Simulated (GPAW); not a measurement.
WS2 (Tungstenite), treated twice.

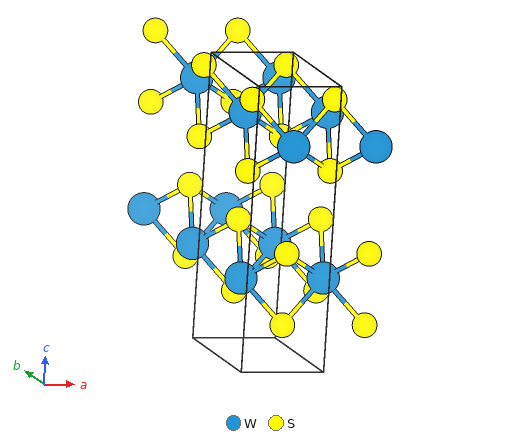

The structure (tungsten blue, sulfur yellow). 2×3×1 cells are drawn.

The database entry behind the starting cell differs from later determinations by our own check (an axis about 1.4 % long against later determinations), so it need not match the best structure at ambient conditions.

```xyz
6
Lattice="3.1800 0.0000 0.0000 -1.5900 2.7540 0.0000 0.0000 0.0000 12.5000" Properties=species:S:1:pos:R:3 pbc="T T T"
W     0.0000    1.8360    3.1250
W     1.5900    0.9180    9.3750
S     0.0000    1.8360    7.8125
S     1.5900    0.9180    1.5625
S     0.0000    1.8360   10.9375
S     1.5900    0.9180    4.6875
```

The cell and positions come from the Crystallography Open Database and are kept as given unless a step says otherwise. Spin-orbit coupling is left out unless a run names it.

The first (GPAW, G0W0 on LDA, PAW, 6×6×2 mesh, 248 bands, screening to 100 eV, Godby-Needs plasmon pole) moved the gap on the mesh from 0.97 eV to 1.39 eV.

**Question.** What gap does the second give (GPAW, G0W0 on LDA, PAW, 6×6×2 mesh, 248 bands, screening to 100 eV, full frequency, Hilbert transform)?

1.38 eV, that is −0.01 eV from the first. These two treatments agree here; that need not hold for other pole counts or grids.

These stock PAW sets were not made for GW; the filled d or f shell of W lies in the frozen core, which bears on start and correction.

In the G0W0 run levels were corrected at 3 k points alone, so a gap called «on the mesh» is the least over those, and an edge elsewhere would be missed.

Measured cost of this study's runs, whether or not they are used above (GPAW, LDA, WS2, 6 atoms, k-mesh 6×6×2, cutoff 450 eV), all on 4 MPI ranks of Arm Neoverse V1, shared host:

| run | bands | screening cutoff | frequencies | wall time |
| --- | --- | --- | --- | --- |
| states at fixed density | 258 | – | – | 57 s |
| G0W0 | 248 | 100 eV | plasmon pole | 5.2 min |
| G0W0 | 248 | 100 eV | full frequency | 8.2 min |

Each time is that of one step. Some steps read the files of earlier runs, which need not all be listed here.

[Paths, hosts, dates, memory and timing lines, banners, echoed tables and standing remarks are left out of the program output.]

[Logs are printed without paths, hosts, clocks, repeated set-up lines and the standing remarks that a program may print on its own settings, such as how far it seeks lower states.]

[Runs of the session that timed out or met a known fault of the program may be left out.]

[Hosts, paths, dates, database ids (printed as entryN), source tags and the programs' standing remarks are cut or masked in the printed files.]
